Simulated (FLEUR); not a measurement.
# How the functional moves the magnetism of CeBRh3, part 2 of 2

How far do the magnetic results of CeBRh3 hang on the functional?

FLEUR MaX-R8.1; several functionals, all with U = 6 eV on Ce f; all-electron FLAPW, Dirac cores, scalar-relativistic bands.

So far. Step 2 (Set 1 (LDA (VWN)), start ferro +): After 22 cycles the largest moment stands at 1.01 μB. Step 3 (Set 2 (PBE), start ferro +): The largest moment is that of set 1, at 1.1 times its CPU time.

### Step 4. Set 3 (PBEsol), start ferro +

Level of this step: PBEsol with U = 6 eV on Ce f; all-electron FLAPW, Dirac cores, scalar-relativistic bands (FLEUR).

The input, inp.xml:

```
<?xml version="1.0" encoding="UTF-8" standalone="no"?>
<fleurInput fleurInputVersion="0.39">
   <comment>
      CeBRh3
   </comment>
   <calculationSetup>
      <cutoffs Kmax="4.29" Gmax="12.9" GmaxXC="12.9" numbands="0"/>
      <scfLoop itmax="130" minDistance="0.0001" maxIterBroyd="15" imix="Anderson" alpha="0.05" precondParam="0.0" spinf="2.0" sdNocoIR="T"/>
      <coreElectrons ctail="T" frcor="F" kcrel="0" coretail_lmax="0"/>
      <xcFunctional name="PBEs" relativisticCorrections="F"/>
      <magnetism jspins="2"/>
      <soc l_soc="F" theta="0.0" phi="0.0" spav="F"/>
      <expertModes spex="0" secvar="F"/>
      <geometryOptimization l_f="F" forcealpha="1.0" forcemix="BFGS" epsdisp="0.00001" epsforce="0.00001"/>
      <ldaU l_linMix="F" mixParam="0.05" spinf="1.0"/>
   </calculationSetup>
   <cell>
      <bzIntegration valenceElectrons="60.0" mode="hist" fermiSmearingEnergy="0.00183747">
         <kPointListSelection listName="default-1"/>
         <xi:include xmlns:xi="http://www.w3.org/2001/XInclude" href="kpts.xml"> </xi:include>
      </bzIntegration>
      <xi:include xmlns:xi="http://www.w3.org/2001/XInclude" href="sym.xml"> </xi:include>
      <bulkLattice scale="1.0">
         <bravaisMatrix>
            <row-1>    7.9614161629397993     0.0000000000000000     0.0000000000000000</row-1>
            <row-2>    0.0000000000000000     7.9614161629397993     0.0000000000000000</row-2>
            <row-3>    0.0000000000000000     0.0000000000000000     7.9614161629397993</row-3>
         </bravaisMatrix>
      </bulkLattice>
   </cell>
   <atomSpecies>
      <species name="Cerium (Ce1.001" element="Ce" atomicNumber="58">
         <mtSphere radius="2.8" gridPoints="925" logIncrement="0.014"/>
         <atomicCutoffs lmax="10" lnonsphr="8"/>
         <electronConfig flipSpins="F">
            <coreConfig>(1s1/2) (2s1/2) (2p1/2) (2p3/2) (3s1/2) (3p1/2) (3p3/2) (4s1/2) (3d3/2) (3d5/2) (4p1/2) (4p3/2) (4d3/2) (4d5/2)</coreConfig>
            <valenceConfig>(5s1/2) (5p1/2) (5p3/2) (6s1/2) (5d3/2) (5d5/2) (4f5/2) (4f7/2)</valenceConfig>
            <stateOccupation state="(5d3/2)" spinUp="0.2" spinDown="0.2"/>
            <stateOccupation state="(5d5/2)" spinUp="0.3005" spinDown="0.2995"/>
            <stateOccupation state="(4f5/2)" spinUp="0.4285714285714" spinDown="0.0"/>
            <stateOccupation state="(4f7/2)" spinUp="0.5714285714286" spinDown="0.0"/>
         </electronConfig>
         <energyParameters s="6" p="6" d="5" f="4"/>
         <ldaU l="3" U="6.0" J="0.0" l_amf="F"/>
         <lo type="SCLO" l="0" n="5" eDeriv="0"/>
         <lo type="SCLO" l="1" n="5" eDeriv="0"/>
      </species>
      <species name="Boron (B)" element="B" atomicNumber="5">
         <mtSphere radius="1.4" gridPoints="463" logIncrement="0.022"/>
         <atomicCutoffs lmax="6" lnonsphr="4"/>
         <electronConfig flipSpins="F">
            <coreConfig>(1s1/2)</coreConfig>
            <valenceConfig>(2s1/2) (2p1/2) (2p3/2)</valenceConfig>
            <stateOccupation state="(2p1/2)" spinUp="0.166667" spinDown="0.166667"/>
            <stateOccupation state="(2p3/2)" spinUp="0.333333" spinDown="0.333333"/>
         </electronConfig>
         <energyParameters s="2" p="2" d="3" f="4"/>
      </species>
      <species name="Rhodium (Rh)" element="Rh" atomicNumber="45">
         <mtSphere radius="2.48" gridPoints="819" logIncrement="0.016"/>
         <atomicCutoffs lmax="10" lnonsphr="8"/>
         <electronConfig flipSpins="F">
            <coreConfig>(1s1/2) (2s1/2) (2p1/2) (2p3/2) (3s1/2) (3p1/2) (3p3/2) (4s1/2) (3d3/2) (3d5/2)</coreConfig>
            <valenceConfig>(4p1/2) (4p3/2) (5s1/2) (4d3/2) (4d5/2)</valenceConfig>
            <stateOccupation state="(5s1/2)" spinUp="0.500000" spinDown="0.500000"/>
            <stateOccupation state="(4d3/2)" spinUp="1.600000" spinDown="1.600000"/>
            <stateOccupation state="(4d5/2)" spinUp="2.400000" spinDown="2.400000"/>
         </electronConfig>
         <energyParameters s="5" p="5" d="4" f="4"/>
         <lo type="SCLO" l="1" n="4" eDeriv="0"/>
      </species>
   </atomSpecies>
   <atomGroups>
      <atomGroup species="Cerium (Ce1.001">
         <relPos label="                   1">.0000000000 .0000000000 .0000000000</relPos>
         <force calculate="T" relaxXYZ="TTT"/>
      </atomGroup>
      <atomGroup species="Boron (B)">
         <relPos label="                   2">1.000/2.000 1.000/2.000 1.000/2.000</relPos>
         <force calculate="T" relaxXYZ="TTT"/>
      </atomGroup>
      <atomGroup species="Rhodium (Rh)">
         <relPos label="                   3">.0000000000 1.000/2.000 1.000/2.000</relPos>
         <relPos label="                   4">1.000/2.000 .0000000000 1.000/2.000</relPos>
         <relPos label="                   5">1.000/2.000 1.000/2.000 .0000000000</relPos>
         <force calculate="T" relaxXYZ="TTT"/>
      </atomGroup>
   </atomGroups>
   <output dos="F" band="F" slice="F">
      <bandDOS minEnergy="-.5*Htr" maxEnergy="0.5*Htr" sigma="0.015" storeEVData="T"/>
      <plotting iplot="0" polar="F">
         <plot TwoD="T" vec1="  1.0  0.0  0.0" vec2="  0.0  1.0  0.0" vec3="  0.0  0.0  1.0" zero="  0.0  0.0  0.0" file="plot"/>
      </plotting>
      <moessbauerParams electricFieldGradient="F" isomerShift="F" coreHyperfine="F" valenceHyperfine="F"/>
   </output>
</fleurInput>
```

The input, crystal.txt:

```
CeBRh3
&input film=F cartesian=F /
4.21300000000  0.00000000000  0.00000000000
0.00000000000  4.21300000000  0.00000000000
0.00000000000  0.00000000000  4.21300000000
1.8897261246
1.0 1.0 1.0

5
58 0.00000000000  0.00000000000  0.00000000000 : 1.001
5 0.50000000000  0.50000000000  0.50000000000
45 0.00000000000  0.50000000000  0.50000000000
45 0.50000000000  0.00000000000  0.50000000000
45 0.50000000000  0.50000000000  0.00000000000

&kpt div1=6 div2=6 div3=6 gamma=T /
```

The run is started by

```sh
$ OMP_NUM_THREADS=1 inpgen -f crystal.txt > inpgen.log  # inp.xml is then edited as shown
$ OMP_NUM_THREADS=1 mpirun -n 4 fleur_MPI > fleur.log
```

Log:

```text
[banner, memory and clock lines left out]
Welcome to FLEUR        (www.flapw.de)
      MaX-Release 8.1          (www.max-centre.eu)

 ========== k-point set info ==========
 Selected k-point list: default-1
 k-point list type: mesh
 6 x 6 x 6
 Number of k points: 20

 [... set-up left out ...]
 Iteration:     1   Distance:      25.09982035 me/bohr^3
Nuclear radius smaller than smallest radial mesh point for atom type 2 -- skipping its core isomer shift
 Iteration:     2   Distance:      21.58731941 me/bohr^3
[...]
[... left out ...]
            <freeEnergy value="-23235.5760887582"/>
            <extrapolationTo0K value="-23235.5755256850"/>
         </totalEnergy>
         [... left out ...]
         <ldaUDensityMatrixConvergence>
            <distance spin="1" distance="0.000000"/>
            <distance spin="2" distance="0.000000"/>
         </ldaUDensityMatrixConvergence>
         <densityConvergence units="me/bohr^3">
            <chargeDensity spin="1" distance="0.0000296545"/>
            <chargeDensity spin="2" distance="0.0000287435"/>
            <overallChargeDensity distance="0.0000437758"/>
            <spinDensity distance="0.0000386631"/>
         </densityConvergence>
      </iteration>
```

Wall time 86 s (4 MPI ranks of Arm Neoverse V1, shared host); peak memory 0.33 GiB.

This step gave:

| Property | Result |
| --- | --- |
| free energy | -632272.2356 eV |
| program's band gap on this mesh (in a metal only a level spacing) | 0.003662 eV |
| magnetization | 0.9573 μB |
| final state | ferromagnetic |
| largest moment | 1.008 μB |

The largest moment is that of set 2, at 1.00 times its CPU time.

### Step 5. Set 4 (revPBE), start ferro +

Edit inp.xml of step 4 so:

```diff
@@ -9,3 +9,3 @@
       <coreElectrons ctail="T" frcor="F" kcrel="0" coretail_lmax="0"/>
-      <xcFunctional name="PBEs" relativisticCorrections="F"/>
+      <xcFunctional name="rpbe" relativisticCorrections="F"/>
       <magnetism jspins="2"/>
```

crystal.txt is that of step 4.

Log:

```text
[banner, memory and clock lines left out]
Welcome to FLEUR        (www.flapw.de)
      MaX-Release 8.1          (www.max-centre.eu)

 ========== k-point set info ==========
 Selected k-point list: default-1
 k-point list type: mesh
 6 x 6 x 6
 Number of k points: 20

 [... set-up left out ...]
 Iteration:     1   Distance:      24.40952106 me/bohr^3
Nuclear radius smaller than smallest radial mesh point for atom type 2 -- skipping its core isomer shift
 Iteration:     2   Distance:      21.13860045 me/bohr^3
[...]
[... left out ...]
            <freeEnergy value="-23246.9881136525"/>
            <extrapolationTo0K value="-23246.9875468999"/>
         </totalEnergy>
         [... left out ...]
         <ldaUDensityMatrixConvergence>
            <distance spin="1" distance="0.000000"/>
            <distance spin="2" distance="0.000000"/>
         </ldaUDensityMatrixConvergence>
         <densityConvergence units="me/bohr^3">
            <chargeDensity spin="1" distance="0.0000339186"/>
            <chargeDensity spin="2" distance="0.0000325432"/>
            <overallChargeDensity distance="0.0000194440"/>
            <spinDensity distance="0.0000635689"/>
         </densityConvergence>
      </iteration>
```

It took 89 s on 4 MPI ranks; peak memory 0.32 GiB; 5.9 min of CPU time.

This step gave:

- free energy: -632582.7726 eV
- program's band gap on this mesh (in a metal only a level spacing): 8.70e-4 eV
- magnetization: 0.9408 μB
- final state: ferromagnetic
- largest moment: 1.010 μB

The largest moment is that of set 3, at 1.0 times its CPU time.

### Step 6. Set 5 (Wu-Cohen GGA), start ferro +

Edit inp.xml of step 5 so:

```diff
@@ -9,3 +9,3 @@
       <coreElectrons ctail="T" frcor="F" kcrel="0" coretail_lmax="0"/>
-      <xcFunctional name="rpbe" relativisticCorrections="F"/>
+      <xcFunctional name="wc" relativisticCorrections="F"/>
       <magnetism jspins="2"/>
@@ -32,3 +32,3 @@
       <species name="Cerium (Ce1.001" element="Ce" atomicNumber="58">
-         <mtSphere radius="2.8" gridPoints="925" logIncrement="0.014"/>
+         <mtSphere radius="2.8" gridPoints="1201" logIncrement="0.0108"/>
          <atomicCutoffs lmax="10" lnonsphr="8"/>
@@ -48,3 +48,3 @@
       <species name="Boron (B)" element="B" atomicNumber="5">
-         <mtSphere radius="1.4" gridPoints="463" logIncrement="0.022"/>
+         <mtSphere radius="1.4" gridPoints="601" logIncrement="0.0169"/>
          <atomicCutoffs lmax="6" lnonsphr="4"/>
@@ -59,3 +59,3 @@
       <species name="Rhodium (Rh)" element="Rh" atomicNumber="45">
-         <mtSphere radius="2.48" gridPoints="819" logIncrement="0.016"/>
+         <mtSphere radius="2.48" gridPoints="1063" logIncrement="0.0123"/>
          <atomicCutoffs lmax="10" lnonsphr="8"/>
```

crystal.txt is that of step 5.

Log:

```text
[banner, memory and clock lines left out]
Welcome to FLEUR        (www.flapw.de)
      MaX-Release 8.1          (www.max-centre.eu)

 ========== k-point set info ==========
 Selected k-point list: default-1
 k-point list type: mesh
 6 x 6 x 6
 Number of k points: 20

 [... set-up left out ...]
 Iteration:     1   Distance:      24.88278628 me/bohr^3
Nuclear radius smaller than smallest radial mesh point for atom type 2 -- skipping its core isomer shift
 Iteration:     2   Distance:      21.43001240 me/bohr^3
[...]
[... left out ...]
            <freeEnergy value="-23243.2771131013"/>
            <extrapolationTo0K value="-23243.2765498578"/>
         </totalEnergy>
         [... left out ...]
         <ldaUDensityMatrixConvergence>
            <distance spin="1" distance="0.000000"/>
            <distance spin="2" distance="0.000000"/>
         </ldaUDensityMatrixConvergence>
         <densityConvergence units="me/bohr^3">
            <chargeDensity spin="1" distance="0.0000416798"/>
            <chargeDensity spin="2" distance="0.0000418561"/>
            <overallChargeDensity distance="0.0000618579"/>
            <spinDensity distance="0.0000561416"/>
         </densityConvergence>
      </iteration>
```

Run time: 87 s. Hardware: 4 MPI ranks; peak memory 0.34 GiB.

Numbers from this step:

```
free energy                                                       : -632481.7911 eV
program's band gap on this mesh (in a metal only a level spacing) : 0.004584 eV
magnetization                                                     : 0.9552 μB
final state                                                       : ferromagnetic
largest moment                                                    : 1.009 μB
```

The largest moment is that of set 4, at 0.97 times its CPU time.

### Step 7. Set 6 (PW91), start ferro +

Edit inp.xml of step 6 so:

```diff
@@ -9,3 +9,3 @@
       <coreElectrons ctail="T" frcor="F" kcrel="0" coretail_lmax="0"/>
-      <xcFunctional name="wc" relativisticCorrections="F"/>
+      <xcFunctional name="pw91" relativisticCorrections="F"/>
       <magnetism jspins="2"/>
```

crystal.txt is that of step 6.

Log:

```text
[banner, memory and clock lines left out]
Welcome to FLEUR        (www.flapw.de)
      MaX-Release 8.1          (www.max-centre.eu)

 ========== k-point set info ==========
 Selected k-point list: default-1
 k-point list type: mesh
 6 x 6 x 6
 Number of k points: 20

 [... set-up left out ...]
 Iteration:     1   Distance:      24.21641689 me/bohr^3
Nuclear radius smaller than smallest radial mesh point for atom type 2 -- skipping its core isomer shift
 Iteration:     2   Distance:      20.97767024 me/bohr^3
[...]
[... left out ...]
            <freeEnergy value="-23249.6147966826"/>
            <extrapolationTo0K value="-23249.6142301087"/>
         </totalEnergy>
         [... left out ...]
         <ldaUDensityMatrixConvergence>
            <distance spin="1" distance="0.000001"/>
            <distance spin="2" distance="0.000000"/>
         </ldaUDensityMatrixConvergence>
         <densityConvergence units="me/bohr^3">
            <chargeDensity spin="1" distance="0.0000586523"/>
            <chargeDensity spin="2" distance="0.0000593580"/>
            <overallChargeDensity distance="0.0000861531"/>
            <spinDensity distance="0.0000806509"/>
         </densityConvergence>
      </iteration>
```

The job ended after 88 s (4 MPI ranks; peak memory 0.34 GiB; 5.8 min of CPU time).

This step gave:

| Property | Result |
| --- | --- |
| free energy | -632654.2483 eV |
| program's band gap on this mesh (in a metal only a level spacing) | 0.002523 eV |
| magnetization | 0.9496 μB |
| final state | ferromagnetic |
| largest moment | 1.010 μB |

The largest moment is that of set 5, at 1.0 times its CPU time.

### Step 8. Side by side

List, by row:

```csv
set,functional,state from the first start,"moment, first (μB)","CPU time (s), all starts"
1,LDA (VWN),ferromagnetic,1.007,318.3
2,PBE,ferromagnetic,1.01,342.9
3,PBEsol,ferromagnetic,1.008,342.6
4,revPBE,ferromagnetic,1.01,355.8
5,Wu-Cohen GGA,ferromagnetic,1.009,346.5
6,PW91,ferromagnetic,1.01,350.3
```

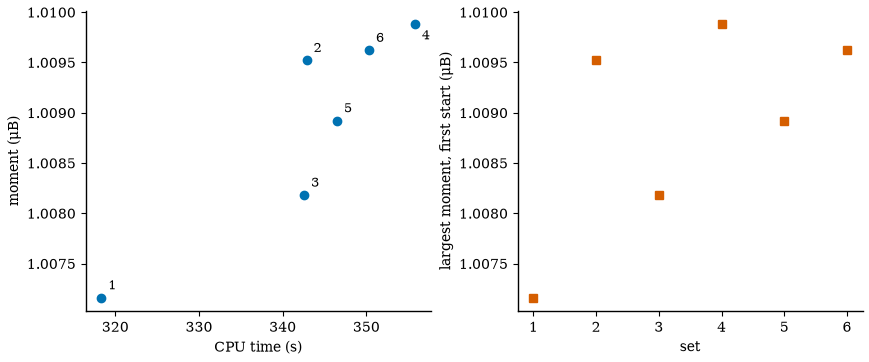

Result against cost, sets numbered as in the table, and the moment by set.

### Step 9. Outcome

```json
{"range of the moment in the table, first start": "1.01 to 1.01 μB", "range of CPU time": "5.3 min to 5.9 min"}
```

For the first start the functionals, all with the same U, give moments from 1.01 to 1.01 μB, so the functional hardly matters here; all use the same cell, so differences in their own lattice constants don't enter. Only the parallel order fits this cell, so the list says nothing of other orders. Open f shells have many stationary orbital fillings, so the state need not be the lowest, and spin-only moments miss the orbital part.

[Logs and program files are shortened in this print: banners, set-up blocks, solver, clock and traceback lines can be left out without a mark of their own.]

[Logs are printed without paths, hosts, clocks, repeated set-up lines and the standing remarks that a program may print on its own settings, such as how far it seeks lower states.]

[Hosts, paths, dates, database ids (printed as entryN), source tags and the programs' standing remarks are cut or masked in the printed files.]

[Where a cell is said to come from a database of computed structures, the database is the Materials Project.]
